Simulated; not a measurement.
# RbScS₂: valence photoemission at four photon energies

RbScS₂ (space group R3̄m, No. 166); a = 3.830 Å and c = 22.656 Å. Computed with r²SCAN and spin–orbit coupling (a plane-wave cutoff of 500 eV and 8 × 8 × 8 k-points); the density of states was taken on 14 × 14 × 14 k-points. Each shell's density of states is weighted with its atomic cross section and its angular factor (linearly polarised light, analyser at 10°) and broadened (Gaussian of 0.2 eV, Lorentzian of 0.05 eV).

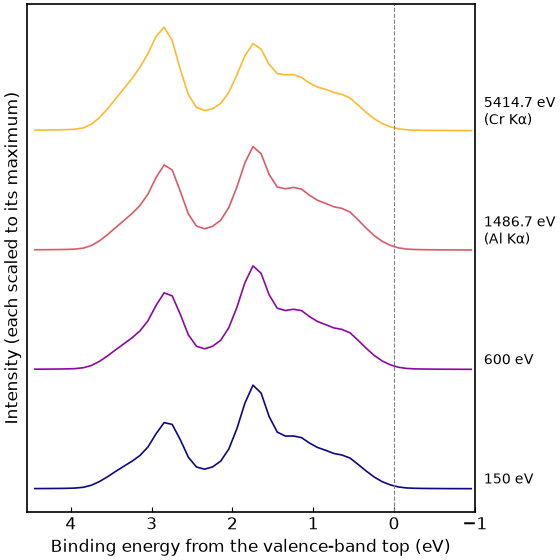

Shares of the plotted intensity:

```
    photon energy  S 3p (%)  Sc 3d (%)  S 3s (%)  Sc 4s (%)
           150 eV        82         17         1          0
           600 eV        91          5         2          1
1486.7 eV (Al Kα)        89          2         5          2
5414.7 eV (Cr Kα)        68          1        16         10
```

The strongest peak in the plot lies at 1.7 eV for 150 eV photons and at 2.8 eV for 5414.7 eV photons. S 3s gives 1 % of the plotted intensity at 150 eV and 16 % at 5414.7 eV. Other strong lines lie outside the plot: Rb 4p at 10.3 eV (with 600, 1486.7 and 5414.7 eV photons), S 3s at 11.9 eV, Rb 4s at 27.1 eV and Sc 3p at 28.4 eV.

The levels are Kohn–Sham ones, so measured peaks can lie elsewhere, and satellites and background are missing.

The run (SCF, bands and DOS, r2SCAN, spin-orbit, RbScS2, 4 atoms, k-mesh 8×8×8, cutoff 500 eV, dense mesh 14×14×14) took 6.1 min on 2 threads of Arm Neoverse V2, shared host.
